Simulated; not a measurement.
# Charge state 0 of V_O (site 1) in CaV2O6 (C2/m)

Wanted: the geometry of V_O (site 1) at charge 0 in CaV2O6 (C2/m), and the states that it brings. We take a cell of 108 host atoms with 1 O taken out and 1 V put in.

Calculated with an electronic-structure code; plane-wave PAW DFT, PBEsol and HSE06; relaxation and single points of a defect supercell.

In doubt: warnings of the run leave room for a lower electronic state, so energies may not be the lowest and differences between runs may mislead.

## (1) The structure

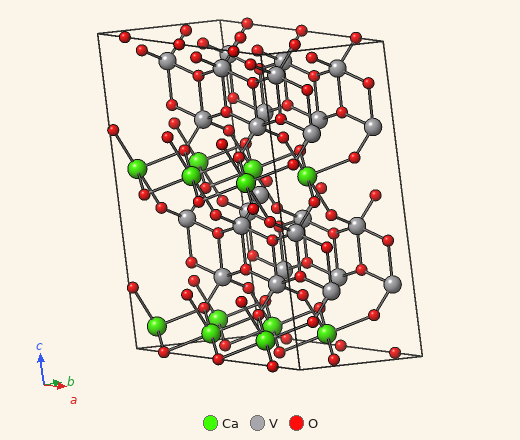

Start, viewed slightly off an axis; calcium green, vanadium grey, oxygen red. Bonds to atoms that aren't drawn are left out. Some periodic images of atoms are drawn too.

The cell holds 108 atoms: 12 Ca, 25 V and 71 O. Its edges and angles: a = 10.850 Å, b = 11.018 Å, c = 14.332 Å, α = 101.4°, β = 90.0°, γ = 109.2°. It derives from CaV2O6 (space group C2/m). Nearest the centre at fractional (0.457, 0.371, 0.432): V44 at 0.00 Å, V39 at 1.68 Å, Ca100 at 2.34 Å, Ca64 at 2.34 Å, O41 at 2.68 Å, O5 at 2.68 Å, O45 at 2.69 Å, O69 at 2.96 Å.

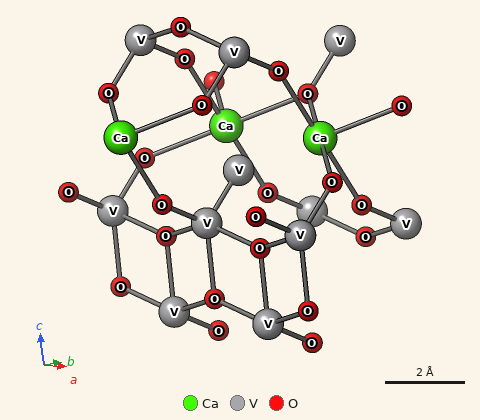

The atoms within 5 Å of the centre.

The host's dielectric constants go in as inputs: principal values (3.38, 3.74, 4.53) for the electrons alone, principal values (7.44, 9.29, 17.15) with the ions, computed on the host (DFPT, PBEsol).

The cell's shortest repeat is 10.8 Å.

Spin is on, and the cell's moment is fixed at 1 μB.

## (2) Relaxation, PBEsol

Each atom starts 0.03 Å or so off its site in a random direction. Forces are taken at the zone centre alone. The electron count is odd, so at least one spin is unpaired; this run locks the moment at 1 μB.

A first try with fixed occupations did not converge (330 cycles in all, 21 s). This run has a Fermi–Dirac width of 0.01 eV.

File q0_M1.relax_smeared/input.yaml:

```yaml
crystal:
  lattice:
    - [0.0, -3.61655484, 0.0]
    - [-5.20269875, 1.80827742, -0.10882952]
    - [1.64344372, 0.0, -6.97519476]
  atoms:
    - { symbol: Ca, position: [0.0, 0.0, 0.0] }
    - { symbol: V, position: [0.754518, 0.509037, 0.325233] }
    - { symbol: V, position: [0.245482, 0.490963, 0.674767] }
    - { symbol: O, position: [0.240474, 0.480947, 0.396347] }
    - { symbol: O, position: [0.759526, 0.519053, 0.603653] }
    - { symbol: O, position: [0.628562, 0.257123, 0.135573] }
    - { symbol: O, position: [0.891622, 0.783244, 0.250972] }
    - { symbol: O, position: [0.371438, 0.742877, 0.864427] }
    - { symbol: O, position: [0.108378, 0.216756, 0.749028] }
  supercell: [3, 2, 2]
  defects: [{ substitution: { at: 43, symbol: V } }]
basis:
  ecutwfc: 420
  xc_grid: 2
hamiltonian:
  xc: pbesol
kpoints:
  mp_grid: { grid: [1, 1, 1] }
magnetization:
  spin_polarized: true
  initial_magnetization: 1
  spin_locking: { lock_magnetization: hard }
scf:
  occupations: { method: fermi_dirac, width: 0.01 }
  max_iter: 80
output:
  forces: true
  charged_corrections:
    epsilon: [[3.38, 0.0, 0.03], [0.0, 4.53, 0.0], [0.03, 0.0, 3.74]]
    static_epsilon: [[7.76, 0.0, 0.7], [0.0, 17.15, 0.0], [0.7, 0.0, 8.97]]
    defect_position: [0.45223, 0.356689, 0.438445]
relax:
  f_tol: 0.02
  max_steps: 60
  random_displacement: { amplitude: 0.03, seed: 6410 }
checkpoint:
  write: "../q0_M1.relax_smeared.run"
  compress: false
  write_wavefunctions: true
  write_every: 100000
```

Run with:

```bash
$ dft run input.yaml --threads 32 --pin off --max-ram 131891MiB --backend cuda --events-out ev --progress --plain --runs-dir out
```

Numbers of over 12 decimals in the logs are rounded to 6 here.

Log:

```text
[... repeated set-up lines and file paths are left out, and long positions are rounded to six places ...]
Engine: dft, aarch64-unknown-linux-gnu
Pseudopotentials: kind: paw
Pseudopotential: Ca, paw, valence charge 10, recommended cutoff 420 eV (normal), Ca.paw
Pseudopotential: V, paw, valence charge 13, recommended cutoff 420 eV (normal), V.paw
Pseudopotential: O, paw, valence charge 6, recommended cutoff 420 eV (normal), O.paw
Functional definition: PBEsol
  exchange = pbesol_x
  correlation = pbesol_c
device memory: the entry about to start is reckoned to put 7.4 GiB on a device that reports 182.5 GiB free
GPU FFT provider: cuFFT
GPU libraries: cuBLAS 13.8.1, cuFFT 12.4.0, cuSOLVER 12.3.2
GPU matrix products: emulated (plane waves: as basis.precision tells), large ones in fixed point in workspaces of 1.00 GiB
Crystal: 108 atoms, lattice volume = 1582.692 Å³
Basis set: ecut = 420 eV, 30909 PW (Γ), exchange–correlation on 150×150×192 points (8 copies of the dense FFT grid, shifted against one another)
Bands: 544, of which v1, the nominal top of the filled ones, is band 436 counted from 1 (435 counted from 0)
Symmetry: 1 space group operations
k-points: 1
Non-local potential: Ca, projectors of the file, l = 0: 3, l = 1: 2, l = 2: 2
Non-local potential: V, projectors of the file, l = 0: 3, l = 1: 2, l = 2: 3, l = 3: 1
Non-local potential: O, projectors of the file, l = 0: 2, l = 1: 2, l = 2: 1
PAW form: soft (Blöchl's): semilocal exchange-correlation on the pseudo side does not see the compensation charge
PAW frozen core: Ca, regenerated for the run's functional, and the local potential with it (the file was generated under x = pbe(κ = 0.804, μ = 0.219515), c = pbe(β = 0.066725))
PAW frozen core: V, regenerated for the run's functional, and the local potential with it (the file was generated under x = pbe(κ = 0.804, μ = 0.219515), c = pbe(β = 0.066725))
PAW frozen core: O, regenerated for the run's functional, and the local potential with it (the file was generated under x = pbe(κ = 0.804, μ = 0.219515), c = pbe(β = 0.066725))
PAW one-centre angular grid: Ca, 110 points (default); XC on 64 Gauss nodes
PAW one-centre angular grid: V, 590 points (default); XC on 64 Gauss nodes
PAW one-centre angular grid: O, 110 points (default); XC on 64 Gauss nodes
Initial density: superposition of atomic densities (chi_scale 0.1, normalization cell, long waves kept (reshape's long-wave potential 0.76 eV rms))
Starting moments: Σ|m| = 1 μB on 108 of 108 sites
Initial wavefunctions: pseudopotential atomic-orbital guess
GPU buffer pool allocated for 540000 grid points (all kernels)
GPU transforms: local potential and band sums: pruned to the plane-wave sphere, on 75×75×96
Functional: x = pbesol(κ = 0.804, μ = 0.123457), c = pbesol(β = 0.046)
SCF iter   1: F=—  HF=-133673.941371 eV  |Δ(HF+E_count)|=         —  Δρ=8.92e-2 (↑8.80e-2 ↓8.92e-2)  dr2=1.52e3  dr2_m=6.45e-2  M=1.000 μB ∫|m|=1.214 μB  Hψ=5151
preconditioner: auto → Kerker (q_TF=auto, 2.470 Å⁻¹)  [metal: Δε(μ)=0.020 eV  Ē_g=11.036 eV  σ=0.010 eV  W_gap=0.47  n_scr=398 (ndim 8)  ℏωp=23.5 eV  f_vac=0.067  D(μ)=44.81/eV (n_scr^D=308)]
spin=Collinear: Kerker preconditioning applied to the charge; magnetization (m = ρ↑ − ρ↓) channel mixes plain (no charge-response kernel on spin).
SCF iter   2: F=—  HF=-133597.824635 eV  |Δ(HF+E_count)|=    7.61e1  Δρ=3.67e-2 (↑3.58e-2 ↓3.67e-2)  dr2=1.10e2  dr2_m=9.73e-2  M=1.000 μB ∫|m|=1.128 μB  Hψ=2943
SCF iter   3: F=—  HF=-133579.698127 eV  |Δ(HF+E_count)|=    1.81e1  Δρ=2.19e-2 (↑2.03e-2 ↓2.19e-2)  dr2=3.88e1  dr2_m=2.89e-1  M=1.000 μB ∫|m|=1.160 μB  Hψ=2094
SCF iter   4: F=—  HF=-133571.349376 eV  |Δ(HF+E_count)|=    8.35e0  Δρ=1.63e-2 (↑1.63e-2 ↓1.57e-2)  dr2=2.72e1  dr2_m=9.81e-2  M=1.000 μB ∫|m|=1.204 μB  Hψ=2135
SCF iter   5: F=—  HF=-133567.606680 eV  |Δ(HF+E_count)|=    3.74e0  Δρ=8.07e-3 (↑8.07e-3 ↓8.01e-3)  dr2=6.84e0  dr2_m=1.34e-2  M=1.000 μB ∫|m|=1.266 μB  Hψ=2611
SCF iter   6: F=—  HF=-133566.731502 eV  |Δ(HF+E_count)|=   8.75e-1  Δρ=3.89e-3 (↑3.78e-3 ↓3.89e-3)  dr2=1.73e0  dr2_m=6.61e-3  M=1.000 μB ∫|m|=1.382 μB  Hψ=1292
SCF iter   7: F=—  HF=-133566.791028 eV  |Δ(HF+E_count)|=   5.95e-2  Δρ=4.17e-3 (↑4.17e-3 ↓4.16e-3)  dr2=1.50e0  dr2_m=6.52e-3  M=1.000 μB ∫|m|=1.388 μB  Hψ=2500
SCF iter   8: F=—  HF=-133566.727068 eV  |Δ(HF+E_count)|=   6.40e-2  Δρ=1.95e-3 (↑1.92e-3 ↓1.95e-3)  dr2=3.54e-1  dr2_m=2.36e-3  M=1.000 μB ∫|m|=1.441 μB  Hψ=2367
SCF iter   9: F=—  HF=-133566.748944 eV  |Δ(HF+E_count)|=   2.19e-2  Δρ=1.11e-3 (↑1.00e-3 ↓1.11e-3)  dr2=1.03e-1  dr2_m=1.75e-3  M=1.000 μB ∫|m|=1.469 μB  Hψ=1945
SCF iter  10: F=—  HF=-133566.791164 eV  |Δ(HF+E_count)|=   4.22e-2  Δρ=9.51e-4 (↑9.51e-4 ↓7.69e-4)  dr2=5.35e-2  dr2_m=1.71e-3  M=1.000 μB ∫|m|=1.519 μB  Hψ=1803
SCF iter  11: F=—  HF=-133566.798602 eV  |Δ(HF+E_count)|=   7.44e-3  Δρ=4.74e-4 (↑4.63e-4 ↓4.74e-4)  dr2=1.11e-2  dr2_m=1.16e-3  M=1.000 μB ∫|m|=1.539 μB  Hψ=1799
SCF iter  12: F=—  HF=-133566.797464 eV  |Δ(HF+E_count)|=   1.14e-3  Δρ=3.88e-4 (↑3.88e-4 ↓2.92e-4)  dr2=2.65e-3  dr2_m=1.28e-3  M=1.000 μB ∫|m|=1.572 μB  Hψ=1779
SCF iter  13: F=—  HF=-133566.810133 eV  |Δ(HF+E_count)|=   1.27e-2  Δρ=3.18e-4 (↑3.18e-4 ↓3.10e-4)  dr2=2.91e-3  dr2_m=8.43e-4  M=1.000 μB ∫|m|=1.610 μB  Hψ=2602
SCF iter  14: F=—  HF=-133566.813081 eV  |Δ(HF+E_count)|=   2.95e-3  Δρ=4.05e-4 (↑4.05e-4 ↓3.43e-4)  dr2=8.09e-3  dr2_m=5.45e-4  M=1.000 μB ∫|m|=1.662 μB  Hψ=2191
SCF iter  15: F=—  HF=-133566.813541 eV  |Δ(HF+E_count)|=   4.60e-4  Δρ=2.72e-4 (↑2.72e-4 ↓2.42e-4)  dr2=3.80e-3  dr2_m=1.57e-4  M=1.000 μB ∫|m|=1.697 μB  Hψ=2026
SCF iter  16: F=—  HF=-133566.814555 eV  |Δ(HF+E_count)|=   1.01e-3  Δρ=1.26e-4 (↑1.26e-4 ↓9.86e-5)  dr2=7.23e-4  dr2_m=4.27e-5  M=1.000 μB ∫|m|=1.716 μB  Hψ=1929
SCF iter  17: F=—  HF=-133566.814765 eV  |Δ(HF+E_count)|=   2.10e-4  Δρ=1.05e-4 (↑1.02e-4 ↓1.05e-4)  dr2=7.47e-4  dr2_m=1.08e-5  M=1.000 μB ∫|m|=1.720 μB  Hψ=1802
SCF iter  18: F=—  HF=-133566.814814 eV  |Δ(HF+E_count)|=   4.84e-5  Δρ=4.72e-5 (↑4.72e-5 ↓4.32e-5)  dr2=1.18e-4  dr2_m=6.85e-6  M=1.000 μB ∫|m|=1.719 μB  Hψ=1658
SCF iter  19: F=—  HF=-133566.814864 eV  |Δ(HF+E_count)|=   5.01e-5  Δρ=2.86e-5 (↑2.52e-5 ↓2.86e-5)  dr2=4.54e-5  dr2_m=2.68e-6  M=1.000 μB ∫|m|=1.720 μB  Hψ=1639
SCF iter  20: F=—  HF=-133566.814877 eV  |Δ(HF+E_count)|=   1.30e-5  Δρ=1.88e-5 (↑1.88e-5 ↓1.47e-5)  dr2=1.73e-5  dr2_m=1.14e-6  M=1.000 μB ∫|m|=1.723 μB  Hψ=1731
SCF iter  21: F=—  HF=-133566.814881 eV  |Δ(HF+E_count)|=   3.83e-6  Δρ=9.92e-6 (↑9.92e-6 ↓9.39e-6)  dr2=6.37e-6  dr2_m=2.25e-7  M=1.000 μB ∫|m|=1.724 μB  Hψ=2796
[...]
relax step  26: F+E_penalty+E_count = -133577.26775438 eV  Δ(F+E_penalty+E_count) = +8.785e-3 eV  max|allowed force component| = 2.095e-1 eV/Å  Δτ_max = 0.2000 Å  (19 SCF iters, dr2 threshold 1.00e-4 eV, rejected (line search))
relax step  27: F+E_penalty+E_count = -133577.30278277 eV  Δ(F+E_penalty+E_count) = -2.624e-2 eV  max|allowed force component| = 1.091e-1 eV/Å  Δτ_max = 0.0787 Å  (27 SCF iters, accepted)
relax step  28: F+E_penalty+E_count = -133577.30309566 eV  Δ(F+E_penalty+E_count) = -3.129e-4 eV  max|allowed force component| = 8.549e-2 eV/Å  Δτ_max = 0.0277 Å  (21 SCF iters, dr2 threshold 7.44e-7 eV, accepted)
relax step  29: F+E_penalty+E_count = -133577.29605625 eV  Δ(F+E_penalty+E_count) = +7.039e-3 eV  max|allowed force component| = 9.371e-2 eV/Å  Δτ_max = 0.0932 Å  (23 SCF iters, dr2 threshold 4.57e-7 eV, rejected (line search))
SCF iter   1: F=—  HF=-133577.308629 eV  |Δ(HF+E_count)|=         —  Δρ=1.84e-3 (↑1.84e-3 ↓1.17e-3)  dr2=1.36e-1  dr2_m=8.98e-3  M=1.000 μB ∫|m|=5.486 μB  Hψ=3000
SCF iter   2: F=—  HF=-133577.327772 eV  |Δ(HF+E_count)|=   1.91e-2  Δρ=6.64e-3 (↑6.64e-3 ↓1.02e-3)  dr2=1.49e0  dr2_m=1.41e-1  M=1.000 μB ∫|m|=5.634 μB  Hψ=1835
SCF iter   3: F=—  HF=-133577.317121 eV  |Δ(HF+E_count)|=   1.07e-2  Δρ=3.42e-3 (↑3.42e-3 ↓7.74e-4)  dr2=3.89e-1  dr2_m=3.68e-2  M=1.000 μB ∫|m|=5.486 μB  Hψ=1804
SCF iter   4: F=—  HF=-133577.321133 eV  |Δ(HF+E_count)|=   4.01e-3  Δρ=2.58e-3 (↑2.58e-3 ↓6.73e-4)  dr2=2.72e-1  dr2_m=2.05e-2  M=1.000 μB ∫|m|=5.479 μB  Hψ=1369
SCF iter   5: F=—  HF=-133577.309386 eV  |Δ(HF+E_count)|=   1.17e-2  Δρ=1.15e-3 (↑1.15e-3 ↓4.62e-4)  dr2=4.24e-2  dr2_m=4.11e-3  M=1.000 μB ∫|m|=5.497 μB  Hψ=969
SCF iter   6: F=—  HF=-133577.300903 eV  |Δ(HF+E_count)|=   8.48e-3  Δρ=3.53e-4 (↑3.53e-4 ↓2.94e-4)  dr2=4.87e-3  dr2_m=2.92e-4  M=1.000 μB ∫|m|=5.495 μB  Hψ=1576
SCF iter   7: F=—  HF=-133577.300510 eV  |Δ(HF+E_count)|=   3.93e-4  Δρ=2.42e-4 (↑2.42e-4 ↓1.64e-4)  dr2=2.36e-3  dr2_m=1.39e-4  M=1.000 μB ∫|m|=5.502 μB  Hψ=1586
SCF iter   8: F=—  HF=-133577.300447 eV  |Δ(HF+E_count)|=   6.33e-5  Δρ=1.19e-4 (↑1.17e-4 ↓1.19e-4)  dr2=9.23e-4  dr2_m=4.42e-5  M=1.000 μB ∫|m|=5.498 μB  Hψ=1534
SCF iter   9: F=—  HF=-133577.297095 eV  |Δ(HF+E_count)|=   3.35e-3  Δρ=9.88e-5 (↑9.88e-5 ↓7.18e-5)  dr2=3.72e-4  dr2_m=3.44e-5  M=1.000 μB ∫|m|=5.498 μB  Hψ=1349
SCF iter  10: F=—  HF=-133577.297091 eV  |Δ(HF+E_count)|=   3.97e-6  Δρ=1.12e-4 (↑1.12e-4 ↓6.71e-5)  dr2=5.52e-4  dr2_m=4.34e-5  M=1.000 μB ∫|m|=5.499 μB  Hψ=1564
SCF iter  11: F=—  HF=-133577.297129 eV  |Δ(HF+E_count)|=   3.80e-5  Δρ=1.40e-4 (↑1.40e-4 ↓3.40e-5)  dr2=6.47e-4  dr2_m=6.19e-5  M=1.000 μB ∫|m|=5.499 μB  Hψ=1538
SCF iter  12: F=—  HF=-133577.297087 eV  |Δ(HF+E_count)|=   4.29e-5  Δρ=2.04e-5 (↑2.04e-5 ↓1.93e-5)  dr2=1.81e-5  dr2_m=1.06e-6  M=1.000 μB ∫|m|=5.498 μB  Hψ=920
SCF iter  13: F=—  HF=-133577.305689 eV  |Δ(HF+E_count)|=   8.60e-3  Δρ=2.68e-5 (↑2.68e-5 ↓1.41e-5)  dr2=3.07e-5  dr2_m=2.08e-6  M=1.000 μB ∫|m|=5.498 μB  Hψ=1734
SCF iter  14: F=—  HF=-133577.305692 eV  |Δ(HF+E_count)|=   3.14e-6  Δρ=4.08e-5 (↑4.08e-5 ↓1.11e-5)  dr2=6.23e-5  dr2_m=4.90e-6  M=1.000 μB ∫|m|=5.498 μB  Hψ=1666
SCF iter  15: F=—  HF=-133577.305694 eV  |Δ(HF+E_count)|=   2.48e-6  Δρ=3.61e-5 (↑3.61e-5 ↓1.05e-5)  dr2=5.58e-5  dr2_m=3.48e-6  M=1.000 μB ∫|m|=5.498 μB  Hψ=1741
SCF iter  16: F=—  HF=-133577.305694 eV  |Δ(HF+E_count)|=   2.02e-7  Δρ=1.27e-5 (↑1.27e-5 ↓5.34e-6)  dr2=6.00e-6  dr2_m=4.67e-7  M=1.000 μB ∫|m|=5.498 μB  Hψ=1534
SCF iter  17: F=—  HF=-133577.305695 eV  |Δ(HF+E_count)|=   6.21e-7  Δρ=4.83e-6 (↑4.83e-6 ↓4.15e-6)  dr2=1.21e-6  dr2_m=6.25e-8  M=1.000 μB ∫|m|=5.497 μB  Hψ=1564
SCF iter  18: F=—  HF=-133577.305695 eV  |Δ(HF+E_count)|=   5.78e-7  Δρ=4.85e-6 (↑3.70e-6 ↓4.85e-6)  dr2=1.19e-6  dr2_m=7.79e-8  M=1.000 μB ∫|m|=5.497 μB  Hψ=1564
SCF iter  19: F=—  HF=-133577.305695 eV  |Δ(HF+E_count)|=   2.17e-7  Δρ=2.49e-6 (↑2.49e-6 ↓2.28e-6)  dr2=3.55e-7  dr2_m=1.78e-8  M=1.000 μB ∫|m|=5.497 μB  Hψ=1349
SCF iter  20: F=—  HF=-133577.305696 eV  |Δ(HF+E_count)|=   1.56e-7  Δρ=9.24e-6 (↑9.24e-6 ↓2.74e-6)  dr2=3.19e-6  dr2_m=2.79e-7  M=1.000 μB ∫|m|=5.497 μB  Hψ=1571  recentre
SCF iter  21: F=—  HF=-133577.305696 eV  |Δ(HF+E_count)|=   2.94e-8  Δρ=4.67e-6 (↑4.67e-6 ↓1.20e-6)  dr2=7.99e-7  dr2_m=6.83e-8  M=1.000 μB ∫|m|=5.497 μB  Hψ=1622
SCF iter  22: F=—  HF=-133577.305696 eV  |Δ(HF+E_count)|=   3.51e-8  Δρ=2.11e-6 (↑2.11e-6 ↓1.04e-6)  dr2=1.99e-7  dr2_m=1.15e-8  M=1.000 μB ∫|m|=5.497 μB  Hψ=1534
SCF iter  23: F=-133577.305696 eV  HF=-133577.305696 eV  |Δ(HF+E_count)|=   2.17e-8  Δρ=1.44e-6 (↑1.44e-6 ↓7.09e-7)  dr2=7.81e-8  dr2_m=6.67e-9  M=1.000 μB ∫|m|=5.497 μB  Hψ=2630
SCF 30 converged in 23 iterations: F = -133577.305696 eV  dr2 = 7.81e-8
relax step  30: F+E_penalty+E_count = -133577.30569560 eV  Δ(F+E_penalty+E_count) = -2.600e-3 eV  max|allowed force component| = 1.836e-2 eV/Å  Δτ_max = 0.0145 Å  (23 SCF iters, accepted)
NSCF: frozen V_eff on 1 k-points
the band table was solved once a step of the walk had ended and its energy, with any forces and stress, was formed, with the checks that follow a solve (4451 applications of the Hamiltonian). They found nothing against the state; [...]
SCF converged after 23 iterations
Stability checked in part: among states of this total moment the steps that led to this state did not find it unstable. No probe was made; neither looks for a lower state of another moment (fixed_total_moment; see scf.lower_state_search)
Magnetization: 1.0000 μB (436.0000 up, 435.0000 down)
Absolute magnetization: 5.5106 μB (∫|ρ↑−ρ↓|, with the PAW one-centre terms)
Spin contamination: 1.8092 ħ² per cell (⟨S²⟩ above its minimum at these occupations)
Per-site moments (μB) at R_I (Å): [(0.00110562, 0.956671), (0.00520868, 0.668753), (-0.090487, 0.672038), [... 6 left out ...]
Free energy (F): -133577.305696 eV
Harris-Foulkes:  -133577.305696 eV  (|F-HF|=3.99e-8)
Internal energy: -133577.293753 eV  (E = F + TS)
E sigma→0 (E₀):  -133577.299724 eV
Entropy (-TS):   -0.011942 eV (-0.111 meV/atom)
Fermi energy:    6.607987 (↑ 6.610687, ↓ 6.446846) eV
--- Per-component energies (eV) ---
  E_band       = -10852.027853
  E_kinetic    = 24131.215031
  E_local      = -90027.062264  (includes V_loc(G=0)·N_el)
  E_nonlocal   = 2981.234803
  E_hartree    = 36482.216005
  E_xc         = -10020.963539
  E_vxc        = -12775.190611  (∫ρ·V_xc dr)
  E_paw        = -47942.759426  (= ΣΔE_a)
  E_vpaw       = -8126.835698  (= ΣTr[D̂ρ^β])
  E_aug_tail   = 0.179118  (compensation charges beyond the density's cutoff)
  E_ewald      = -49189.026433
  E_core_change = 7.672951  (= ΣΔE_core)
  E_smearing   = -0.011942  (= −TS)
  E_closure    = 0.000000  (closes the sum)
  Σ components = -133577.305696   (vs F -133577.305696, Δ=0.00e0)
--- Forces (eV/Å), atoms counted from 1 ---
  atom   1  Ca     0.00404676    -0.00123702    -0.00131819
  atom   2  V     -0.00766145    -0.00662111    -0.01156147
  [... 2 atoms left out ...]
  atom   5  O      0.00282264    -0.00524566     0.01146114
  [... 1 atom left out ...]
  [... 102 more lines of this table ...]
  max |Σ_I F_I| component: 7.17e-5 eV/Å
--- Band table (eV) ---
  k-point 0 ↑: bands = ["-59.7484", "-59.7450", "-59.7105", "-59.7103", "-59.6854", "-59.6815", "-59.6768", "-59.6685", "-59.6666", [... rest cut ...]
  k-point 0 ↓: bands = ["-59.7403", "-59.6904", "-59.6713", "-59.6500", "-59.6466", "-59.6433", "-59.6424", "-59.6385", "-59.6361", [... rest cut ...]
--- Relaxed structure (30 steps of the walk, 28 accepted, 0 SCFs on fresh bases) ---
  F+E_penalty+E_count = -133577.30569560 eV   max|allowed force component| = 1.836e-2 eV/Å
  atoms:
    - { symbol: Ca, position: [-0.003976, 0.001203, 0.000459] }
    - { symbol: V, position: [0.248834, 0.255368, 0.165862] }
    [... 2 atoms left out ...]
    - { symbol: O, position: [0.257470, 0.277497, 0.310364] }
    [... 1 atom left out ...]
  [... 102 more lines of this table ...]
```

The job ended after 55 s (1 × NVIDIA GB200 with 32 threads of Arm Neoverse V2, shared host; peak memory 2.2 GiB).

(Part 1 of 2 ends here.)

[Logs are printed without paths, hosts, clocks, repeated set-up lines and the standing remarks that a program may print on its own settings, such as how far it seeks lower states.]

[Hosts, paths, dates, database ids (printed as entryN), source tags and the programs' standing remarks are cut or masked in the printed files.]

[A defect's name tells the site on which it was built; relaxed atoms can leave that site.]

[For some hosts the program warned that the k-mesh of the response run may be too coarse for force constants and the static dielectric constant; such warnings are not shown here.]
